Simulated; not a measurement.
**Optical response of NaScSe2**

Aim: the dielectric function of NaScSe2, and the optical constants that follow from it.

Main program and level: unnamed code; DFT, PBE, plane-wave PAW, default files, scalar-relativistic, independent-particle optical response without local fields.

## Step 1: Set-up

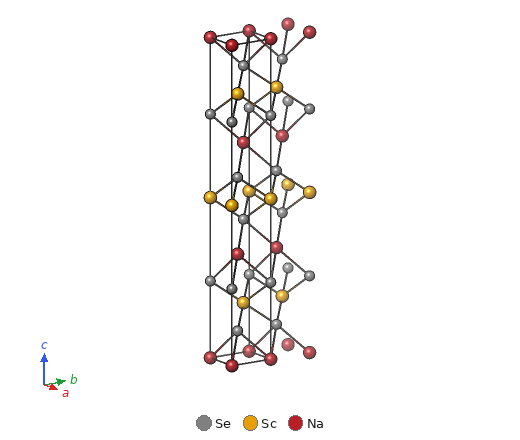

Start, viewed slightly off an axis; selenium grey, scandium orange, sodium red. 1×2×1 cells are drawn. This picture shows the conventional cell, with its axes. Bonds to atoms that aren't drawn are left out. Some periodic images of atoms are drawn too.

## Step 2: Ground state and bands

First the ground state: is it a metal or has it a gap?

This step: DFT, PBE, plane-wave PAW, default files, scalar-relativistic, ground state.

File input.yaml:

```yaml
crystal:
  lattice:
    - [1.9595499654, 1.1313467, 6.90267]
    - [-1.9595499654, 1.1313467, 6.90267]
    - [0.0, -2.2626934, 6.90267]
  atoms:
    - { symbol: Se, position: [0.76042, 0.76042, 0.76042] }
    - { symbol: Se, position: [0.23958, 0.23958, 0.23958] }
    - { symbol: Sc, position: [0.5, 0.5, 0.5] }
    - { symbol: Na, position: [0.0, 0.0, 0.0] }
kpoints:
  mp_grid: { grid: [7, 7, 7] }
  band_path:
    path:
      - [[0.0, 0.0, 0.0], [0.5, 0.0, 0.0], [0.5, 0.18457544, -0.18457544]]
      - [[0.81542456, 0.5, 0.18457544], [0.5, 0.5, 0.5], [0.0, 0.0, 0.0], [0.34228772, 0.0, -0.34228772]]
      - [[0.65771228, 0.34228772, 0.0], [0.5, 0.5, 0.0], [0.65771228, 0.65771228, 0.18457544], [0.5, 0.5, 0.5]]
      - [[0.5, 0.0, 0.0], [0.81542456, 0.34228772, 0.34228772]]
    npoints: 6
scf:
  occupations: { method: fermi_dirac, width: 0.05 }
  n_extra_bands: 8
hamiltonian:
  xc: pbe
  pseudopotentials: { kind: paw }
output:
  forces: true
  stress: true
  populations: true
  write_bands: true
  write_density: true
  write_potential: true
  elf: true
  volumetric_format: npy
```

On the command line:

```
$ dft run input.yaml --threads 4 --pin off --max-ram 8192MiB --backend cpu --events-out ev --progress --plain --runs-dir out
```

Numbers of over 12 decimals in the logs are rounded to 6 here.

Output:

```text
basis.fft_grid_basis auto: the FFT boxes are laid along the combinations [[1, -1, 0], [0, 1, 0], [0, -1, 1]] of the cell's own vectors, 3.919, 7.264 and 3.919 Å long. The dense box has 27×50×27 points. Along the cell's own vectors, as sized, it would have 50×50×50, 3.43 times as many. Of the 12 symmetry operations that the crystal satisfies within crystal.symmetry.tolerance (time reversal apart; of a slab, those that [...]
scf.n_extra_bands = 8 over 26 filled bands (N_el = 52.0): the run solves 34 bands
Engine: dft, x86_64-unknown-linux-gnu
Pseudopotentials: kind: paw
Pseudopotential: Se, paw, valence charge 16, recommended cutoff 420 eV (normal), Se.paw
Pseudopotential: Sc, paw, valence charge 11, recommended cutoff 420 eV (normal), Sc.paw
Pseudopotential: Na, paw, valence charge 9, recommended cutoff 420 eV (normal), Na.paw
Functional definition: PBE
  parameter kappa = 0.804
  parameter beta = 0.066725
  exchange = pbe_x(kappa = kappa, mu = beta*pi^2/3)
  correlation = pbe_c(beta = beta)
Crystal: 4 atoms, lattice volume = 91.816 Å³
Basis set: ecut = 420 eV, 1799 PW (Γ), FFT grids on a1−a2, a2, −a2+a3, exchange–correlation on 54×100×54 points (8 copies of the dense FFT grid, shifted against one another)
Bands: 34, of which v1, the nominal top of the filled ones, is band 26 counted from 1 (25 counted from 0)
Symmetry: 12 space group operations
Space group: R-3m (ITA 166), of the structure as read, at distance tolerance 4.5e-5 Å
k-points: 44 of 343
Non-local potential: Se, projectors of the file, l = 0: 2, l = 1: 2, l = 2: 3, l = 3: 1
Non-local potential: Sc, projectors of the file, l = 0: 3, l = 1: 2, l = 2: 3, l = 3: 1
Non-local potential: Na, projectors of the file, l = 0: 3, l = 1: 2, l = 2: 1
PAW form: soft (Blöchl's): semilocal exchange-correlation on the pseudo side does not see the compensation charge
PAW one-centre angular grid: Se, 590 points (default); XC on 64 Gauss nodes
PAW one-centre angular grid: Sc, 590 points (default); XC on 64 Gauss nodes
PAW one-centre angular grid: Na, 110 points (default); XC on 64 Gauss nodes
Initial density: superposition of atomic densities (neutral atoms: chi_scale 0, normalization atom), corrected by the library's trained network
Initial wavefunctions: pseudopotential atomic-orbital guess
Functional: x = pbe(κ = 0.804, μ = 0.219515), c = pbe(β = 0.066725)
SCF iter   1: F=—  HF=-14566.740061 eV  |F-HF|=—  |Δ(HF+E_count)|=         —  Δρ=6.41e-4  dr2=3.02e-4  ethr=1.77e-3  ⟨swp⟩=5.9  Hψ=5938  notcnv=0  defer=16
preconditioner: auto → Resta (q_TF=auto, 2.482 Å⁻¹)  ε∞=4.2  [insulator: Δε(μ)=1.292 eV  Ē_g=8.706 eV  σ=0.050 eV  W_gap=1.00  n_scr=28 (ndim 8)  ℏωp=15.5 eV  f_vac=0.050  D(μ)=0.00/eV (n_scr^D=0)  ε∞_Penn≈4.2]
SCF iter   2: F=—  HF=-14566.739944 eV  |F-HF|=—  |Δ(HF+E_count)|=   1.17e-4  Δρ=3.39e-4  dr2=8.22e-5  ethr=5.81e-7  ⟨swp⟩=2.0  Hψ=2989  notcnv=0  defer=18
SCF iter   3: F=—  HF=-14566.740025 eV  |F-HF|=—  |Δ(HF+E_count)|=   8.10e-5  Δρ=1.28e-4  dr2=1.04e-5  ethr=1.58e-7  ⟨swp⟩=2.0  Hψ=2449  notcnv=0  defer=18
SCF iter   4: F=—  HF=-14566.740028 eV  |F-HF|=—  |Δ(HF+E_count)|=   3.22e-6  Δρ=5.79e-5  dr2=2.64e-6  ethr=1.99e-8  ⟨swp⟩=2.0  Hψ=2449  notcnv=0  defer=18
SCF iter   5: F=—  HF=-14566.740031 eV  |F-HF|=—  |Δ(HF+E_count)|=   2.39e-6  Δρ=1.97e-5  dr2=4.63e-7  ethr=5.08e-9  ⟨swp⟩=2.0  Hψ=2449  notcnv=0  defer=18
SCF iter   6: F=-14566.740031 eV  HF=-14566.740031 eV  |F-HF|=7.20e-9  |Δ(HF+E_count)|=   1.41e-7  Δρ=6.37e-6  dr2=4.92e-8  ethr=1.92e-10  ⟨swp⟩=11.3  Hψ=10715  notcnv=0
SCF 1 converged in 6 iterations: F = -14566.740031 eV  dr2 = 4.92e-8
  Residual-converged pass: ⟨swp⟩=1.0  Hψ=1672  notcnv=0  max |occ|·‖R‖ = 7.0e-9 eV (tolerance 1.0e-8 eV)  dr2=4.92e-8  dr2_onsite=2.57e-8  max |Δocc| = 4.4e-16
  greatest PAW one-centre occupation: 1.000 electrons in one spin orbital (limit 2), on the Se atom at site 1 (counted from 0), in its partial waves of l = 2
NSCF: frozen V_eff on 58 k-points
SCF converged after 6 iterations
Free energy (F): -14566.740031 eV
Harris-Foulkes:  -14566.740031 eV  (|F-HF|=7.20e-9)
Internal energy: -14566.740030 eV  (E = F + TS)
E sigma→0 (E₀):  -14566.740031 eV
Entropy (-TS):   -0.000000 eV (-0.000 meV/atom)
Fermi energy:    7.878829 eV
--- Per-component energies (eV) ---
  E_band       = -1133.810436
  E_kinetic    = 622.372716
  E_local      = -7067.369315  (includes V_loc(G=0)·N_el)
  E_nonlocal   = -997.741479
  E_hartree    = 3201.579381
  E_xc         = -355.079219
  E_vxc        = -380.036651  (∫ρ·V_xc dr)
  E_paw        = -5039.108133  (= ΣΔE_a)
  E_vpaw       = 285.805878  (= ΣTr[D̂ρ^β])
  E_aug_tail   = -0.001223  (compensation charges beyond the density's cutoff)
  E_ewald      = -4931.392759
  E_smearing   = -0.000000  (= −TS)
  E_closure    = -0.000000  (closes the sum)
  Σ components = -14566.740031   (vs F -14566.740031, Δ=0.00e0)
--- Forces (eV/Å), atoms counted from 1 ---
  atom   1  Se    -0.00000000     0.00000000    -0.06147430
  atom   2  Se     0.00000000    -0.00000000     0.06147430
  atom   3  Sc     0.00000000    -0.00000000     0.00000000
  atom   4  Na    -0.00000000     0.00000000    -0.00000000
  max |Σ_I F_I| component: 5.78e-19 eV/Å
--- Stress (GPa, compression-positive) ---
        1.000190       0.000000      -0.000000
        0.000000       1.000190       0.000000
       -0.000000       0.000000       1.028990
  P = ⅓ Tr σ = 1.0098 GPa (10.098 kbar)
--- Band table (eV; the first three rows and the last of 44) ---
  k-point 0: bands = [... 22 lower, 5.5024, 6.8020, 7.2419, 7.2419, 9.1745, 9.1745, 9.3947, 10.6909, ... 4 higher]
  k-point 1: bands = [... 22 lower, 5.5262, 6.1463, 6.8756, 6.8826, 9.1566, 9.5154, 9.5687, 10.6047, ... 4 higher]
  k-point 2: bands = [... 22 lower, 4.6906, 5.5539, 6.3616, 6.3879, 8.9453, 9.8907, 9.9794, 10.6129, ... 4 higher]
  k-point 43: bands = [... 22 lower, 5.5692, 6.0421, 6.1936, 6.7990, 9.1112, 9.5039, 9.8953, 10.4825, ... 4 higher]
--- Löwdin populations: 4 sites ---
  site symbol       q [e]
     0     Se     16.6994
     1     Se     16.6994
     2     Sc     10.1490
     3     Na      8.3371
  spilling = 0.002213 (of n_electrons = 52.000000)
```

The job ended after 1.7 s (4 threads of AMD EPYC 9R45, shared host; peak memory 0.55 GiB).

The column dr2 measures how far the density is from self-consistency, as an energy; F and HF (Harris–Foulkes) agree once it is small.

Numbers from this step:

* free energy: -14566.7400 eV
* Fermi energy: 7.879 eV
* gap by band count: 1.297 eV
* electrons: 52
* symmetry operations: 12
* pressure: 1.010 GPa
* volume: 91.82 Å³
* gap on the path: 1.268 eV
* least direct gap on the path: 1.933 eV

There is a gap, 1.27 eV on the path, so no carriers' term is needed. The cell is left with a pressure of 1.0 GPa and forces up to 0.06 eV/Å, as it stands unrelaxed at this level.

The electronic bands at the labelled points (eV, zero at the Fermi level; v1 is the highest filled band, c1 the lowest empty one):

| point | v4 | v3 | v2 | v1 | c1 | c2 | c3 | c4 |
| --- | --- | --- | --- | --- | --- | --- | --- | --- |
| Γ | -2.38 | -1.08 | -0.64 | -0.64 | 1.30 | 1.30 | 1.52 | 2.81 |
| L | -2.86 | -2.42 | -2.36 | -1.81 | 0.91 | 2.13 | 2.26 | 3.31 |
| B1 | -3.51 | -2.82 | -2.34 | -2.21 | 1.59 | 1.96 | 2.12 | 2.96 |
| jump to B | -3.51 | -2.82 | -2.34 | -2.21 | 1.59 | 1.96 | 2.12 | 2.96 |
| Z | -2.34 | -2.34 | -0.73 | -0.73 | 1.30 | 1.30 | 1.68 | 3.42 |
| Γ | -2.38 | -1.08 | -0.64 | -0.64 | 1.30 | 1.30 | 1.52 | 2.81 |
| X | -3.68 | -2.81 | -2.36 | -2.24 | 1.61 | 2.02 | 2.09 | 2.91 |
| jump to Q | -3.68 | -2.81 | -2.36 | -2.24 | 1.61 | 2.02 | 2.09 | 2.91 |
| F | -2.31 | -2.29 | -2.12 | -1.90 | 0.63 | 2.13 | 2.27 | 3.50 |
| P1 | -2.43 | -2.30 | -2.16 | -1.88 | 0.69 | 2.13 | 2.25 | 3.42 |
| Z | -2.34 | -2.34 | -0.73 | -0.73 | 1.30 | 1.30 | 1.68 | 3.42 |
| jump to L | -2.86 | -2.42 | -2.36 | -1.81 | 0.91 | 2.13 | 2.26 | 3.31 |
| P | -2.43 | -2.30 | -2.16 | -1.88 | 0.69 | 2.13 | 2.25 | 3.42 |

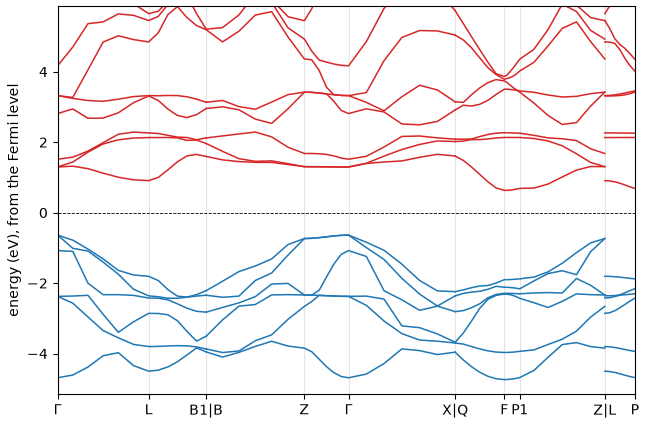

Electronic bands along the path; lines of filled and empty bands in two colours.

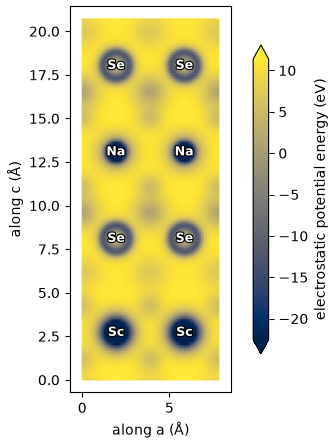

Electrostatic potential energy in the ac plane of the conventional cell at fractional y = 0.000, with atoms of Se and Sc and Na within 0.2 Å of it. With pseudopotentials it is smooth inside the atoms' cores, unlike the true potential. The map starts off the cell's origin, so that atoms lie inside it.

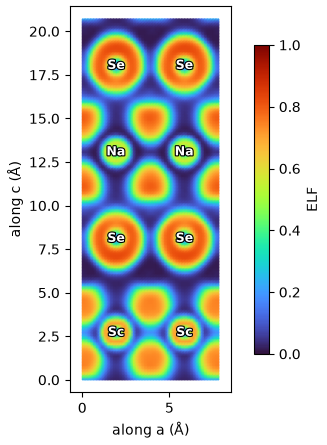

ELF in the ac plane of the conventional cell at fractional y = 0.000, with atoms of Se and Sc and Na within 0.2 Å of it. It is the smooth field of the valence electrons, not physical close to the nuclei. The map starts off the cell's origin, so that atoms lie inside it.

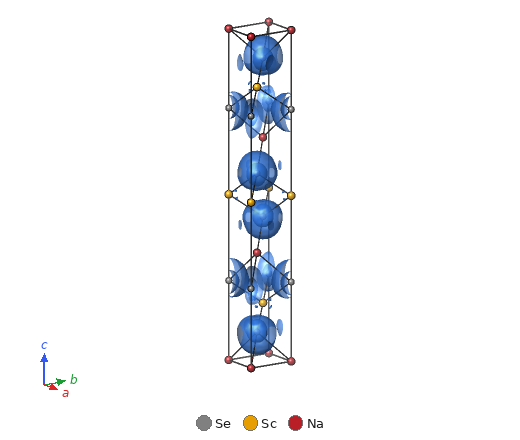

Surface of ELF = 0.74. Bonds to atoms that aren't drawn are left out.

(Part 1 of 2 ends here.)

[Logs are printed without paths, hosts, clocks, repeated set-up lines and the standing remarks that a program may print on its own settings, such as how far it seeks lower states.]

[Hosts, paths, dates, database ids (printed as entryN), source tags and the programs' standing remarks are cut or masked in the printed files.]
